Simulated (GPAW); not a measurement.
# BeSe: electron bands

BeSe (space group F4̄3m, No. 216), a = 5.070 Å. These bands were calculated in GPAW with the LDA functional (a plane-wave cutoff of 600 eV). Dots are the computed points. Zero is the top of the valence band.

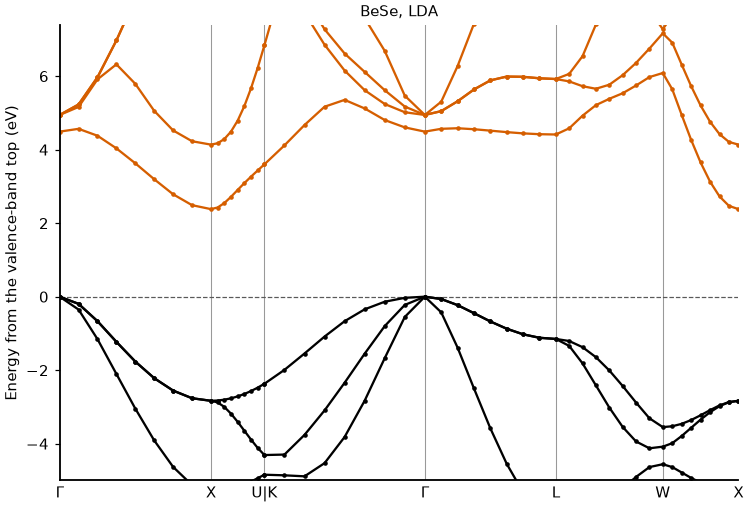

## Exercises

1. Where on the path does the valence band peak?
2. Where is the bottom of the conduction band?
3. Is the gap on this path direct, and how large is it?

## Answers

1. At Γ.
2. At X.
3. Indirect, 2.38 eV; the smallest vertical gap is 4.49 eV.

LDA as a rule gives too small a gap, so the measured one is probably larger. Spin–orbit coupling isn't included.

Wall times in the study that this comes from, which may hold more runs than are used here (GPAW, LDA, BeSe, 2 atoms, cutoff 600 eV), all on 4 MPI ranks of Arm Neoverse V2, shared host:

| run | k-mesh | wall time |
| --- | --- | --- |
| SCF | 8×8×8 | 3.7 s |
| bands | – | 4.2 s |

Each time is that of one step. Some steps read the files of earlier runs, which need not all be listed here.
